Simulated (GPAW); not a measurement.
# What local fields do to KBr

KBr in the cubic space group Fm3̄m, with a = 6.698 Å. The response was computed with PBE in GPAW, in the random-phase approximation with local fields, on a mesh of 12 × 12 × 12 k-points, with Lorentzian lines of 0.20 eV full width, widened afterwards by a Gaussian of 0.32 eV to dampen the ripples of the k-mesh.

The dashed curve comes from the same bands and matrix elements, but takes the inner field as uniform.

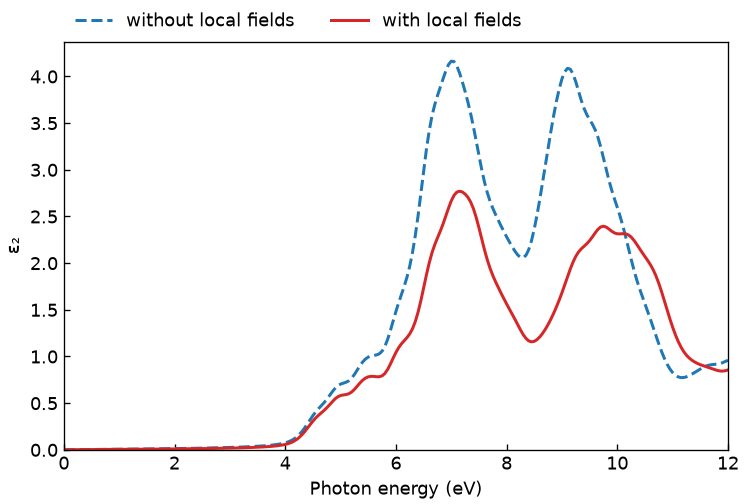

Local fields take the electrons' dielectric constant ε∞ from 2.77 to 2.31, a change of −16.5 %. Over the range shown they shrink the area under ε₂ by 28 %. The tallest peak of ε₂ stays near 7.2 eV while its height goes from 4.16 to 2.77.

Small bumps, above all near the onset, can be left over from the k-mesh. No excitons are included, and in a crystal with so wide a gap they dominate the measured onset. Since PBE tends to underestimate gaps, a measured spectrum probably starts at higher energy, and what the run absorbs below the true gap is an error of the functional.

Measured cost of this study's runs, whether or not they are used above (GPAW, PBE, KBr, 2 atoms, cutoff 450 eV), all on 1 thread of Arm Neoverse V1, shared host:

| run | k-mesh | local-field cutoff | wall time |
| --- | --- | --- | --- |
| SCF | 6×6×6 | – | 6.3 s |
| states at fixed density | 12×12×12 | – | 2.7 min |
| dielectric function | 12×12×12 | 60 eV | 23 s |

Each time is that of one step. Some steps read the files of earlier runs, which need not all be listed here.
